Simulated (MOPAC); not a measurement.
# PM6-D3 run of C14H10 (phenanthrene)

What is the adiabatic ionisation energy of C14H10 (phenanthrene) at PM6-D3? 

The calculation is run with MOPAC 23.2.5.

8 further runs of the same task are left out: 8 set aside as unsound or not needed.

**Experimental background.**

From CRC Handbook of Chemistry and Physics, for the gas at 298.15 K: heat of formation 49.6 kcal/mol.

How close the calculation comes is told below.

### Step 1. The structure to begin with

The species is C14H10 (24 atoms), meant as a singlet with charge 0. As SMILES, `c1ccc2c(c1)ccc1ccccc12`. All atoms were displaced at random from a relaxed shape. The run starts from this shape.

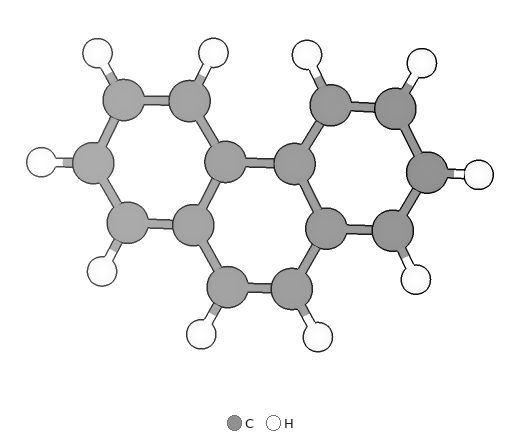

Viewed from a chosen angle; carbon grey, hydrogen white.

### Step 2. A structure relaxation at PM6-D3

c14h10.mop reads:

```
PM6-D3 MULLIK DISP GNORM=0.01 PRECISE CYCLES=300 AUX(PRECISION=9) THREADS=1
phenanthrene
c1ccc2c(c1)ccc1ccccc12
C     -3.485910 +1    -0.674825 +1     0.086606 +1
C     -2.771435 +1    -1.185058 +1     1.179618 +1
C     -1.414508 +1    -0.998615 +1     1.254174 +1
C     -0.701812 +1    -0.303874 +1     0.265797 +1
C     -1.425334 +1     0.225454 +1    -0.834692 +1
C     -2.816857 +1     0.015138 +1    -0.888421 +1
C     -0.770392 +1     0.959602 +1    -1.830736 +1
C      0.568856 +1     1.169367 +1    -1.777590 +1
C      1.347237 +1     0.672989 +1    -0.726185 +1
C      2.720825 +1     0.876456 +1    -0.667354 +1
C      3.491070 +1     0.412665 +1     0.354812 +1
C      2.904628 +1    -0.306440 +1     1.418706 +1
C      1.539588 +1    -0.544441 +1     1.369082 +1
C      0.732610 +1    -0.067223 +1     0.332083 +1
H     -4.551634 +1    -0.850202 +1     0.020648 +1
H     -3.270858 +1    -1.747073 +1     1.928728 +1
H     -0.870993 +1    -1.414118 +1     2.112409 +1
H     -3.343347 +1     0.416183 +1    -1.721581 +1
H     -1.337810 +1     1.315242 +1    -2.671904 +1
H      1.076149 +1     1.729753 +1    -2.565580 +1
H      3.201415 +1     1.464445 +1    -1.468443 +1
H      4.565637 +1     0.600735 +1     0.396662 +1
H      3.495005 +1    -0.679846 +1     2.217121 +1
H      1.075913 +1    -1.093605 +1     2.183349 +1
```

Command:

```bash
$ mopac c14h10.mop
```

c14h10.out:

```text
MOPAC v23.2.5
PM6-D3 CALCULATION RESULTS
[...]
 *  GNORM      - EXIT WHEN GRADIENT NORM DROPS BELOW 0.010
[...]
           Empirical Formula: C14 H10  =    24 atoms
      MOLECULAR POINT GROUP   :   C2v
[...]
 CYCLE:     1 TIME:   0.012 TIME LEFT:  2.00D  GRAD.:   118.816 HEAT:  54.09884
[...]
 CYCLE:    63 TIME:   0.008 TIME LEFT:  2.00D  GRAD.:     0.010 HEAT:  48.40212
[...]
     SCF FIELD WAS ACHIEVED
[...]
                              SUM =         48.40212 KCAL/MOL = FINAL HEAT OF FORMATION
          TOTAL ENERGY            =      -1849.27837 EV
          ELECTRONIC ENERGY       =     -11205.61312 EV
          CORE-CORE REPULSION     =       9356.33475 EV
          COSMO AREA              =        209.99 SQUARE ANGSTROMS
          COSMO VOLUME            =        220.65 CUBIC ANGSTROMS
          GRADIENT NORM           =          0.00978          =       0.00200 PER ATOM
          IONIZATION POTENTIAL    =          8.764294 EV
          HOMO LUMO ENERGIES (EV) =         -8.764 -0.528
          NO. OF FILLED LEVELS    =         33
          MOLECULAR WEIGHT        =        178.2330         POINT GROUP:  C2v
[...]
                             CARTESIAN COORDINATES
   1    C       -3.496106435    -0.690981126     0.098069602
   2    C       -2.762323826    -1.207152259     1.191400758
   3    C       -1.398085668    -1.007556829     1.270719438
   4    C       -0.707570427    -0.283909821     0.261646653
   5    C       -1.446422938     0.230583453    -0.830374342
   6    C       -2.849107804     0.015914536    -0.895949476
   7    C       -0.767545544     0.971564719    -1.872167272
   8    C        0.571364485     1.181792661    -1.818268537
   9    C        1.360506146     0.671205860    -0.717443186
  10    C        2.762225031     0.896723235    -0.670223187
  11    C        3.514486276     0.409188897     0.379917353
  12    C        2.890487885    -0.320357773     1.418488421
  13    C        1.528757544    -0.548511266     1.388239414
[...]
              NET ATOMIC CHARGES AND DIPOLE CONTRIBUTIONS
  ATOM NO.   TYPE          CHARGE      No. of ELECS.   s-Pop       p-Pop
    1          C          -0.138354        4.1384     1.10504     3.03332
    2          C          -0.143324        4.1433     1.10514     3.03819
    3          C          -0.156732        4.1567     1.10755     3.04918
    4          C          -0.001112        4.0011     1.09008     2.91103
    5          C           0.018201        3.9818     1.08670     2.89509
    6          C          -0.164799        4.1648     1.10844     3.05636
    7          C          -0.158919        4.1589     1.10843     3.05049
    8          C          -0.158919        4.1589     1.10843     3.05049
    9          C           0.018200        3.9818     1.08670     2.89510
   10          C          -0.164798        4.1648     1.10844     3.05636
   11          C          -0.138355        4.1384     1.10504     3.03332
   12          C          -0.143324        4.1433     1.10514     3.03819
[...]
 DIPOLE           X         Y         Z       TOTAL
 POINT-CHG.     0.001    -0.010     0.016     0.019
 HYBRID        -0.001     0.009    -0.016     0.019
 SUM            0.000    -0.000     0.000     0.001
[...]
 * JOB ENDED NORMALLY *
[...]
```

Wall time 0.74 s (1 thread of Intel Xeon Platinum 8488C (Sapphire Rapids), shared host).

Step by step:

| step | energy from the first frame kept (eV) | largest force (eV/Å) |
| --- | --- | --- |
| 0 | 0.0000 | 2.0601 |
| 3 | -0.2174 | 0.7037 |
| 6 | -0.2363 | 0.1835 |
| 9 | -0.2406 | 0.2898 |
| 12 | -0.2445 | 0.1114 |
| 15 | -0.2453 | 0.1755 |
| 18 | -0.2455 | 0.1759 |
| 21 | -0.2461 | 0.1372 |
| 24 | -0.2466 | 0.0331 |
| 27 | -0.2468 | 0.0337 |
| 30 | -0.2470 | 0.0171 |
| 33 | -0.2470 | 0.0071 |
| 36 | -0.2470 | 0.0028 |
| 39 | -0.2470 | 0.0016 |
| 42 | -0.2470 | 0.0018 |
| 45 | -0.2470 | 0.0016 |
| 48 | -0.2470 | 0.0010 |
| 51 | -0.2470 | 0.0008 |
| 54 | -0.2470 | 0.0004 |
| 57 | -0.2470 | 0.0003 |
| 60 | -0.2470 | 0.0002 |
| 62 | -0.2470 | 0.0001 |

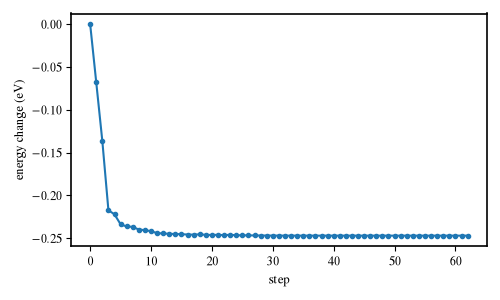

Energy along the run.

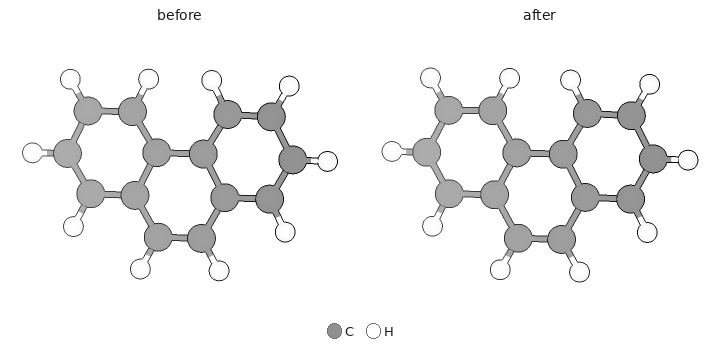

Before and after, at one scale.

After the run. Some bond lengths: C1–C2 1.414 Å, C2–C3 1.381 Å, C3–C4 1.421 Å, C4–C5 1.415 Å, C1–C6 1.381 Å, C5–C6 1.421 Å, C5–C7 1.448 Å, C7–C8 1.356 Å, C8–C9 1.448 Å, C9–C10 1.421 Å, C10–C11 1.381 Å, C11–C12 1.414 Å, C12–C13 1.381 Å, C4–C14 1.458 Å, C9–C14 1.415 Å, C13–C14 1.421 Å. Some angles: C1–C2–C3 120.3°, C2–C1–C6 120.0°, C2–C3–C4 120.9°, C3–C4–C5 118.6°, C3–C4–C14 122.0°, C5–C4–C14 119.3°, C4–C5–C6 119.7°, C4–C5–C7 119.8°, C6–C5–C7 120.5°, C1–C6–C5 120.5°.

### Step 3. The doublet cation: a geometry optimisation at PM6-D3

job.mop reads:

```
PM6-D3 CYCLES=300 UHF CHARGE=1 DISP DOUBLET GNORM=0.05 AUX(PRECISION=9) THREADS=1
C14H10

C -3.496106 1 -0.690981 1 0.098070 1
C -2.762324 1 -1.207152 1 1.191401 1
C -1.398086 1 -1.007557 1 1.270719 1
C -0.707570 1 -0.283910 1 0.261647 1
C -1.446423 1 0.230583 1 -0.830374 1
C -2.849108 1 0.015915 1 -0.895949 1
C -0.767546 1 0.971565 1 -1.872167 1
C 0.571364 1 1.181793 1 -1.818269 1
C 1.360506 1 0.671206 1 -0.717443 1
C 2.762225 1 0.896723 1 -0.670223 1
C 3.514486 1 0.409189 1 0.379917 1
C 2.890488 1 -0.320358 1 1.418488 1
C 1.528758 1 -0.548511 1 1.388239 1
C 0.731258 1 -0.058128 1 0.319491 1
H -4.570863 1 -0.857388 1 0.051026 1
H -3.285160 1 -1.762658 1 1.968194 1
H -0.836080 1 -1.407447 1 2.115831 1
H -3.407273 1 0.416513 1 -1.740936 1
H -1.366885 1 1.353316 1 -2.698244 1
H 1.087999 1 1.738789 1 -2.599413 1
H 3.235473 1 1.459398 1 -1.473629 1
H 4.588848 1 0.580081 1 0.419302 1
H 3.495686 1 -0.699128 1 2.240454 1
H 1.051623 1 -1.111656 1 2.191471 1
```

Command:

```bash
$ mopac job.mop
```

job.out:

```text
MOPAC v23.2.5
PM6-D3 CALCULATION RESULTS
[...]
 *  GNORM      - EXIT WHEN GRADIENT NORM DROPS BELOW 0.050
[...]
           Empirical Formula: C14 H10  =    24 atoms
      MOLECULAR POINT GROUP   :   C2v
[...]
 CYCLE:     1 TIME:   0.027 TIME LEFT:  2.00D  GRAD.:   151.060 HEAT:  238.3243
[...]
 CYCLE:    44 TIME:   0.012 TIME LEFT:  2.00D  GRAD.:     0.036 HEAT:  233.2069
[...]
     SCF FIELD WAS ACHIEVED
[...]
                              SUM =        233.20689 KCAL/MOL = FINAL HEAT OF FORMATION
          TOTAL ENERGY            =      -1841.26378 EV
          ELECTRONIC ENERGY       =     -11168.85175 EV
          CORE-CORE REPULSION     =       9327.58797 EV
          COSMO AREA              =        209.16 SQUARE ANGSTROMS
          COSMO VOLUME            =        220.34 CUBIC ANGSTROMS
          GRADIENT NORM           =          0.03637          =       0.00742 PER ATOM
          IONIZATION POTENTIAL    =         13.184178 EV
          ALPHA SOMO LUMO (EV)    =        -13.184 -5.709
          BETA  SOMO LUMO (EV)    =        -13.569 -7.221
          NO. OF ALPHA ELECTRONS  =         33
          NO. OF BETA  ELECTRONS  =         32
          MOLECULAR WEIGHT        =        178.2330         POINT GROUP:  C2v
[...]
                             CARTESIAN COORDINATES
   1    C       -3.518635459    -0.692506252     0.092476684
   2    C       -2.785795698    -1.204947775     1.180166667
   3    C       -1.396749233    -1.003727474     1.266367110
   4    C       -0.712181141    -0.293641103     0.278088453
   5    C       -1.454198272     0.235534245    -0.840911282
   6    C       -2.872585295     0.016533416    -0.905550030
   7    C       -0.793664494     0.953357570    -1.849100865
   8    C        0.599787893     1.172658089    -1.792704892
   9    C        1.367150185     0.678821797    -0.727172717
  10    C        2.785015549     0.905005491    -0.677685715
  11    C        3.536902507     0.414411061     0.376017138
  12    C        2.913014436    -0.311186227     1.408882239
  13    C        1.526694097    -0.545352104     1.383532841
[...]
              NET ATOMIC CHARGES AND DIPOLE CONTRIBUTIONS
  ATOM NO.   TYPE          CHARGE      No. of ELECS.   s-Pop       p-Pop
    1          C          -0.182681        4.1827     1.11473     3.06795
    2          C           0.008001        3.9920     1.12583     2.86617
    3          C          -0.171890        4.1719     1.11743     3.05446
    4          C           0.057843        3.9422     1.09738     2.84478
    5          C          -0.054420        4.0544     1.09250     2.96192
    6          C          -0.035226        4.0352     1.12318     2.91205
    7          C          -0.031479        4.0315     1.13256     2.89892
    8          C          -0.031438        4.0314     1.13257     2.89887
    9          C          -0.054455        4.0545     1.09250     2.96196
   10          C          -0.035152        4.0352     1.12320     2.91196
   11          C          -0.182661        4.1827     1.11473     3.06793
   12          C           0.007939        3.9921     1.12582     2.86624
[...]
 DIPOLE           X         Y         Z       TOTAL
 POINT-CHG.    -0.032     0.372    -0.645     0.745
 HYBRID        -0.005     0.056    -0.095     0.111
 SUM           -0.037     0.429    -0.740     0.856
[...]
                    (S**2)  =    1.009744
[...]
 * JOB ENDED NORMALLY *
[...]
```

It took 0.58 s on 1 thread of Intel Xeon Platinum 8488C (Sapphire Rapids), shared host.

Steps, from the record of the run:

| step | energy from the first frame kept (eV) | largest force (eV/Å) |
| --- | --- | --- |
| 0 | 0.0000 | 3.4036 |
| 2 | -0.1947 | 0.8268 |
| 4 | -0.2027 | 0.5123 |
| 6 | -0.2150 | 0.1319 |
| 8 | -0.2175 | 0.1390 |
| 10 | -0.2198 | 0.0655 |
| 12 | -0.2206 | 0.1133 |
| 14 | -0.2212 | 0.0499 |
| 16 | -0.2214 | 0.0754 |
| 18 | -0.2212 | 0.1040 |
| 20 | -0.2214 | 0.0636 |
| 22 | -0.2214 | 0.0772 |
| 24 | -0.2215 | 0.0623 |
| 26 | -0.2217 | 0.0422 |
| 28 | -0.2218 | 0.0150 |
| 30 | -0.2219 | 0.0159 |
| 32 | -0.2219 | 0.0089 |
| 34 | -0.2219 | 0.0029 |
| 36 | -0.2219 | 0.0017 |
| 38 | -0.2219 | 0.0012 |
| 40 | -0.2219 | 0.0018 |
| 42 | -0.2219 | 0.0013 |
| 43 | -0.2219 | 0.0005 |

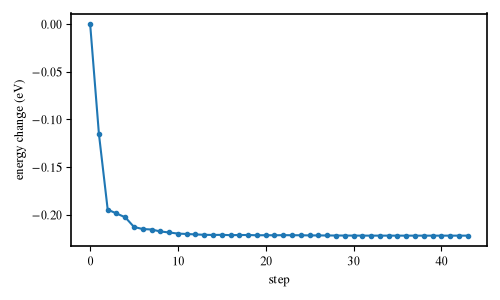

Energy along the run.

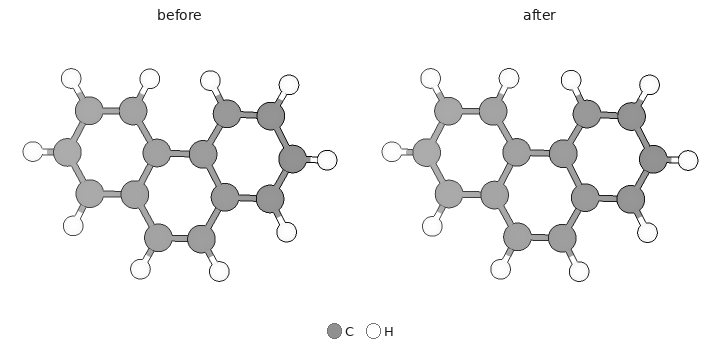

Before and after, at one scale.

After the run. Some bond lengths: C1–C2 1.408 Å, C2–C3 1.406 Å, C3–C4 1.396 Å, C4–C5 1.443 Å, C1–C6 1.384 Å, C5–C6 1.437 Å, C5–C7 1.403 Å, C7–C8 1.412 Å, C8–C9 1.403 Å, C9–C10 1.437 Å, C10–C11 1.384 Å, C11–C12 1.408 Å, C12–C13 1.406 Å, C4–C14 1.468 Å, C9–C14 1.443 Å, C13–C14 1.396 Å. Some angles: C1–C2–C3 120.6°, C2–C1–C6 120.0°, C2–C3–C4 120.9°, C3–C4–C5 118.9°, C3–C4–C14 122.3°, C5–C4–C14 118.8°, C4–C5–C6 119.1°, C4–C5–C7 120.2°, C6–C5–C7 120.7°, C1–C6–C5 120.4°.

### Step 4. Summary of results

Level: PM6-D3.

| quantity | value |
| --- | --- |
| run 1, PM6-D3: total energy at the end | -67.95973 Eh |
| run 1, PM6-D3: dipole moment | 0.00 D |
| run 1, PM6-D3: HOMO energy | -8.76 eV |
| run 1, PM6-D3: LUMO energy | -0.53 eV |
| run 1, PM6-D3: HOMO–LUMO gap | 8.24 eV |
| run 1, PM6-D3: dispersion energy | -24.59 kJ/mol |
| run 1, PM6-D3: heat of formation | 48.4 kcal/mol |
| doublet cation: total energy at the end | -67.66520 Eh |
| doublet cation: HOMO energy (over α and β) | -13.18 eV |
| doublet cation: LUMO energy (over α and β) | -7.22 eV |
| doublet cation: dispersion energy | -24.66 kJ/mol |
| doublet cation: heat of formation | 233.2 kcal/mol |
| doublet cation: ⟨S²⟩ | 1.010 |
| adiabatic ionisation energy (to the doublet cation, no zero-point term) | 8.014 eV |

The adiabatic ionisation energy (to the doublet cation, no zero-point term) is 8.01 eV (185 kcal/mol). The optimisation (run 1, PM6-D3) took 62 steps and changed the energy by -0.247 eV. The measured heat of formation at 298 K is 49.6 kcal/mol (CRC Handbook of Chemistry and Physics); the method is off by -1.2 kcal/mol. ⟨S²⟩ (doublet cation) is 1.01 where a pure doublet has 0.75: the reference is spin-contaminated. The optimisation (doublet cation) took 43 steps and changed the energy by -0.222 eV.
